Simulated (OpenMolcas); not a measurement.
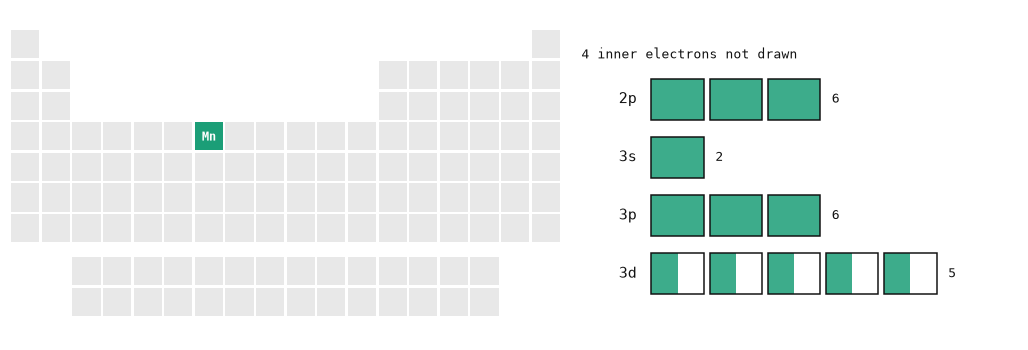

Left, the place of manganese in the periodic table; right, the outer shells of the leading configuration of the lowest level: a box for each of the 2l + 1 orbitals, shaded by the share of the shell that is filled, with the electron count at the right.

## Mn²⁺: multiconfigurational calculation (part 1 of 2)

System: Mn²⁺, among 4 point charges of −2.5 e at 2.08 Å, tetrahedron (Td), whose field is part of the energies.
Method: state-averaged CASSCF, active space 5 electrons in the shell 3d, basis ANO-RCC-VDZP, DKH2 scalar Hamiltonian, spin-orbit coupling by RASSI with atomic mean-field integrals (OpenMolcas).

### The input
```
&GATEWAY
Coord
1

Mn 0.0 0.0 0.0
Basis=ANO-RCC-VDZP
Group=NoSym
NoMove
AngMom=0.0 0.0 0.0
AMFI
XField
4 Angstrom 0
1.200889 1.200889 1.200889 -2.500000
1.200889 -1.200889 -1.200889 -2.500000
-1.200889 1.200889 -1.200889 -2.500000
-1.200889 -1.200889 1.200889 -2.500000
&SEWARD
&RASSCF
FileOrb=start.orb
Symmetry=1
Spin=6
nActEl=5 0 0
Inactive=9
Ras2=5
CIRoot=1 1 1
SDav=1
CIMx=300
Iter=120 100
PrWF=0.3
OrbListing=Nothing
MaxOrb=0
>>> COPY $Project.JobIph JOB001
&RASSCF
FileOrb=start.orb
Symmetry=1
Spin=4
nActEl=5 0 0
Inactive=9
Ras2=5
CIRoot=24 24 1
SDav=24
CIMx=300
Iter=120 100
PrWF=0.3
OrbListing=Nothing
MaxOrb=0
>>> COPY $Project.JobIph JOB002
&RASSCF
FileOrb=start.orb
Symmetry=1
Spin=2
nActEl=5 0 0
Inactive=9
Ras2=5
CIRoot=75 75 1
SDav=75
CIMx=300
Iter=120 100
PrWF=0.3
OrbListing=Nothing
MaxOrb=0
>>> COPY $Project.JobIph JOB003
&RASSI
NrOfJobIphs=3 1 24 75
1
1 2 3 4 5 6 7 8 9 10 11 12 13 14 15 16 17 18 19 20 21 22 23 24
1 2 3 4 5 6 7 8 9 10 11 12 13 14 15 16 17 18 19 20 21 22 23 24 25 26 27
28 29 30 31 32 33 34 35 36 37 38 39 40 41 42 43 44 45 46 47 48 49 50 51
52 53 54 55 56 57 58 59 60 61 62 63 64 65 66 67 68 69 70 71 72 73 74 75
IphNames
JOB001
JOB002
JOB003
EJob
SpinOrbit
DIPRint=1.0
SOCoupling=1000.0
Subsets=2
Property=9
'ANGMOM' 1 'ANGMOM' 2 'ANGMOM' 3 'MLTPL  1' 1 'MLTPL  1' 2 'MLTPL  1' 3
'AMFI' 1 'AMFI' 2 'AMFI' 3
SOProperty=3
'ANGMOM' 1 'ANGMOM' 2 'ANGMOM' 3
```

The file start.orb holds starting orbitals from an earlier step. A driver script formed the levels outside the program, from RASSI's spin-orbit matrix and the active-space energies, averaged over the components of each term or state.

Hardware: 1 thread of Arm Neoverse V1, 24 GiB of memory available, shared host.

Launched with:
```bash
OMP_NUM_THREADS=1 MOLCAS_MEM=1689 MOLCAS_PROJECT=a pymolcas a.inp > a.log  # once for each step of the input, in one work folder
```

### The program's output (extracts)
```
--- SEWARD ---
Basis set label: MN.ANO-RCC...5S4P2D1F.

      Electronic valence basis set:
      ------------------
      Associated Effective Charge  25.000000 au
      Associated Actual Charge     25.000000 au
      Nuclear Model: Point charge

      Shell  nPrim  nBasis  Cartesian Spherical Contaminant
         s      21       5        X
         p      15       4        X
         d      10       2                 X
         f       6       1                 X
                  Relativistic Douglas-Kroll-Hess integrals:
                    - DKH order of Hamiltonian: 2
                    - DKH order of Properties : 0
                  Atomic mean-field integrals
--- RASSCF ---
Wave function specifications:
      -----------------------------

      Number of closed shell electrons          18
      Number of electrons in active shells       5
      Max number of holes in RAS1 space          0
      Max nr of electrons in RAS3 space          0
      Number of inactive orbitals                9
      Number of active orbitals                  5
      Number of secondary orbitals              20
      Spin quantum number                      2.5
      State symmetry                             1
Orbital specifications:
      -----------------------

      Symmetry species                           1
                                                 a
      Frozen orbitals                            0
      Inactive orbitals                          9
      Active orbitals                            5
      RAS1 orbitals                              0
      RAS2 orbitals                              5
      RAS3 orbitals                              0
      Secondary orbitals                        20
      Deleted orbitals                           0
      Number of basis functions                 34
      Number of CSFs                             1
      Number of root(s) required                 1
      Iter CI   SX   CI       RASSCF       Energy    max ROT     max BLB   max BLB  Level Ln srch  Step   QN
          iter iter root      energy       change     param      element    value   shift minimum  type update
 Nr of preliminary CI iterations:   1
      Total energies have been shifted. Add                -1000.00 au
        1   1    7    1  -161.67059054    0.00E+00  -5.93E-02   13  26 1  1.03E-01*  0.31   0.00    SX    NO
        2   1    7    1  -161.70119063   -3.06E-02*  3.09E-02    9  22 1  9.04E-02*  0.40   0.00    SX    NO
        3   1    7    1  -161.70630592   -5.12E-03*  1.30E-02    8  21 1 -3.81E-02*  0.35   0.00    SX    NO
        4   1    7    1  -161.70736532   -1.06E-03* -6.45E-03    9  22 1  2.07E-02*  0.37   0.00    SX    NO
        5   1    6    1  -161.70763790   -2.73E-04* -2.41E-03    8  21 1 -1.15E-02*  0.36   0.68    QN   YES
        6   1    6    1  -161.70773178   -9.39E-05* -8.98E-04    8  21 1 -6.63E-04*  0.36   1.07    QN   YES
        7   1    5    1  -161.70773533   -3.54E-06* -4.20E-04   13  18 1  2.09E-04*  0.36   1.47    LS   YES
        8   1    5    1  -161.70773573   -4.02E-07* -1.20E-04    9  22 1  3.47E-04*  0.36   1.00    QN   YES
        9   1    5    1  -161.70773586   -1.37E-07*  2.96E-05   10  23 1 -4.26E-05   0.36   1.16    QN   YES
       10   1    4    1  -161.70773587   -5.19E-09  -8.17E-06   14  27 1  1.03E-05   0.36   1.16    QN   YES
      Convergence after 10 iterations
       11   1    4    1  -161.70773587   -3.14E-10  -8.17E-06   12  25 1  2.38E-06   0.36   1.16    QN   YES
      Natural orbitals and occupation numbers for root  1
      sym 1:   1.000000   1.000000   1.000000   1.000000   1.000000
::    RASSCF root number  1 Total energy:  -1161.70773587
--- RASSCF ---
Wave function specifications:
      -----------------------------

      Number of closed shell electrons          18
      Number of electrons in active shells       5
      Max number of holes in RAS1 space          0
      Max nr of electrons in RAS3 space          0
      Number of inactive orbitals                9
      Number of active orbitals                  5
      Number of secondary orbitals              20
      Spin quantum number                      1.5
      State symmetry                             1
Orbital specifications:
      -----------------------

      Symmetry species                           1
                                                 a
      Frozen orbitals                            0
      Inactive orbitals                          9
      Active orbitals                            5
      RAS1 orbitals                              0
      RAS2 orbitals                              5
      RAS3 orbitals                              0
      Secondary orbitals                        20
      Deleted orbitals                           0
      Number of basis functions                 34
      Number of CSFs                            24
      Number of root(s) required                24
      Iter CI   SX   CI       RASSCF       Energy    max ROT     max BLB   max BLB  Level Ln srch  Step   QN
          iter iter root      energy       change     param      element    value   shift minimum  type update
 Nr of preliminary CI iterations:   1
      Total energies have been shifted. Add                -1000.00 au
        1   1    6    0  -161.52550985    0.00E+00   1.57E-02   14  27 1 -2.29E-02*  0.36   0.00    SX    NO
        2   1    7    0  -161.52698846   -1.48E-03*  4.66E-03    9  20 1 -2.72E-02*  0.33   0.00    SX    NO
        3   1    6    0  -161.52723380   -2.45E-04*  3.68E-03    9  20 1  8.07E-03*  0.35   0.00    SX    NO
        4   1    6    0  -161.52729606   -6.23E-05* -1.87E-03    9  20 1 -6.59E-03*  0.34   0.00    SX    NO
        5   1    6    0  -161.52731408   -1.80E-05* -6.87E-04    9  20 1  3.13E-03*  0.34   0.65    QN   YES
        6   1    5    0  -161.52732226   -8.17E-06*  1.47E-04   10  19 1  9.72E-05   0.34   1.02    QN   YES
        7   1    5    0  -161.52732234   -8.39E-08*  9.25E-05    9  20 1 -4.67E-05   0.34   1.63    LS   YES
        8   1    5    0  -161.52732235   -1.47E-08*  1.93E-05   14  27 1  3.57E-05   0.34   1.00    QN   YES
        9   1    4    0  -161.52732236   -2.45E-09  -4.72E-06   14  27 1  5.88E-06   0.34   1.14    QN   YES
      Convergence after  9 iterations
       10   1    4    0  -161.52732236   -9.62E-11  -4.72E-06    9  20 1  2.05E-06   0.34   1.14    QN   YES
      Natural orbitals and occupation numbers for root  1
      sym 1:   0.567899   0.929590   1.076274   0.987789   1.438448
      Natural orbitals and occupation numbers for root  2
      sym 1:   0.997229   0.678593   1.327509   0.808220   1.188449
      Natural orbitals and occupation numbers for root  3
      sym 1:   0.989191   0.866973   1.383661   0.628139   1.132035
::    RASSCF root number  1 Total energy:  -1161.56695813
::    RASSCF root number  2 Total energy:  -1161.56695813
::    RASSCF root number  3 Total energy:  -1161.56695813
::    RASSCF root number  4 Total energy:  -1161.56583385
::    RASSCF root number  5 Total energy:  -1161.56583385
::    RASSCF root number  6 Total energy:  -1161.56583385
::    RASSCF root number  7 Total energy:  -1161.56524012
::    RASSCF root number  8 Total energy:  -1161.56468890
::    RASSCF root number  9 Total energy:  -1161.56468890
::    RASSCF root number 10 Total energy:  -1161.54123323
::    RASSCF root number 11 Total energy:  -1161.54123323
::    RASSCF root number 12 Total energy:  -1161.54123323
::    RASSCF root number 13 Total energy:  -1161.53177150
::    RASSCF root number 14 Total energy:  -1161.53177150
::    RASSCF root number 15 Total energy:  -1161.53177150
::    RASSCF root number 16 Total energy:  -1161.52997441
::    RASSCF root number 17 Total energy:  -1161.52997441
::    RASSCF root number 18 Total energy:  -1161.46958455
::    RASSCF root number 19 Total energy:  -1161.46958455
::    RASSCF root number 20 Total energy:  -1161.46958455
::    RASSCF root number 21 Total energy:  -1161.46896569
::    RASSCF root number 22 Total energy:  -1161.46868677
::    RASSCF root number 23 Total energy:  -1161.46868677
::    RASSCF root number 24 Total energy:  -1161.46868677
--- RASSCF ---
Wave function specifications:
      -----------------------------

      Number of closed shell electrons          18
      Number of electrons in active shells       5
      Max number of holes in RAS1 space          0
      Max nr of electrons in RAS3 space          0
      Number of inactive orbitals                9
      Number of active orbitals                  5
      Number of secondary orbitals              20
      Spin quantum number                      0.5
      State symmetry                             1
Orbital specifications:
      -----------------------

      Symmetry species                           1
                                                 a
      Frozen orbitals                            0
      Inactive orbitals                          9
      Active orbitals                            5
      RAS1 orbitals                              0
      RAS2 orbitals                              5
      RAS3 orbitals                              0
      Secondary orbitals                        20
      Deleted orbitals                           0
      Number of basis functions                 34
      Number of CSFs                            75
      Number of root(s) required                75
      Iter CI   SX   CI       RASSCF       Energy    max ROT     max BLB   max BLB  Level Ln srch  Step   QN
          iter iter root      energy       change     param      element    value   shift minimum  type update
 Nr of preliminary CI iterations:   1
      Total energies have been shifted. Add                -1000.00 au
        1   1    6    0  -161.42015463    0.00E+00  -9.22E-03   14  27 1 -1.34E-02*  0.34   0.00    SX    NO
        2   1    6    0  -161.42066735   -5.13E-04*  3.01E-03    9  20 1 -1.66E-02*  0.32   0.00    SX    NO
        3   1    6    0  -161.42075813   -9.08E-05* -2.34E-03    9  20 1  5.41E-03*  0.33   0.00    SX    NO
        4   1    6    0  -161.42078325   -2.51E-05*  1.26E-03    9  20 1 -4.36E-03*  0.33   0.00    SX    NO
        5   1    6    0  -161.42079119   -7.94E-06* -4.70E-04    9  20 1  2.21E-03*  0.33   0.64    QN   YES
        6   1    5    0  -161.42079521   -4.02E-06*  9.86E-05   10  19 1  6.62E-05   0.33   1.02    QN   YES
        7   1    4    0  -161.42079524   -3.51E-08*  7.06E-05    9  20 1 -2.82E-05   0.33   1.68    QN   YES
        8   1    3    0  -161.42079525   -7.66E-09   1.81E-06   14  27 1  2.72E-06   0.33   1.01    QN   YES
      Convergence after  8 iterations
        9   1    3    0  -161.42079525   -2.27E-11   1.81E-06    9  20 1  8.92E-07   0.33   1.01    QN   YES
      Natural orbitals and occupation numbers for root  1
      sym 1:   0.670107   0.993523   1.338756   0.672356   1.325258
      Natural orbitals and occupation numbers for root  2
      sym 1:   0.683817   0.676107   1.315827   0.982781   1.341468
      Natural orbitals and occupation numbers for root  3
      sym 1:   0.670704   1.337537   0.991030   0.675636   1.325093
::    RASSCF root number  1 Total energy:  -1161.50708942
::    RASSCF root number  2 Total energy:  -1161.50708942
::    RASSCF root number  3 Total energy:  -1161.50708942
::    RASSCF root number  4 Total energy:  -1161.50666004
::    RASSCF root number  5 Total energy:  -1161.50607929
::    RASSCF root number  6 Total energy:  -1161.50607929
::    RASSCF root number  7 Total energy:  -1161.50607929
::    RASSCF root number  8 Total energy:  -1161.50538281
::    RASSCF root number  9 Total energy:  -1161.50538281
::    RASSCF root number 10 Total energy:  -1161.50538281
::    RASSCF root number 11 Total energy:  -1161.50493749
::    RASSCF root number 12 Total energy:  -1161.50493749
::    RASSCF root number 13 Total energy:  -1161.50493669
::    RASSCF root number 14 Total energy:  -1161.48318578
::    RASSCF root number 15 Total energy:  -1161.48318578
::    RASSCF root number 16 Total energy:  -1161.48318578
::    RASSCF root number 17 Total energy:  -1161.47796369
::    RASSCF root number 18 Total energy:  -1161.47796369
::    RASSCF root number 19 Total energy:  -1161.47374091
::    RASSCF root number 20 Total energy:  -1161.47328436
::    RASSCF root number 21 Total energy:  -1161.47328436
::    RASSCF root number 22 Total energy:  -1161.47328436
::    RASSCF root number 23 Total energy:  -1161.46985359
::    RASSCF root number 24 Total energy:  -1161.46985359
::    RASSCF root number 25 Total energy:  -1161.46985359
::    RASSCF root number 26 Total energy:  -1161.45952439
::    RASSCF root number 27 Total energy:  -1161.45952439
::    RASSCF root number 28 Total energy:  -1161.45952439
::    RASSCF root number 29 Total energy:  -1161.45839757
::    RASSCF root number 30 Total energy:  -1161.45839757
```

(Continued in part 2.) Outcome of the run: converged.

The OpenMolcas run behind this took 27 s of wall time on one thread of Arm Neoverse V1. The machine was shared with other jobs, which can slow a run.
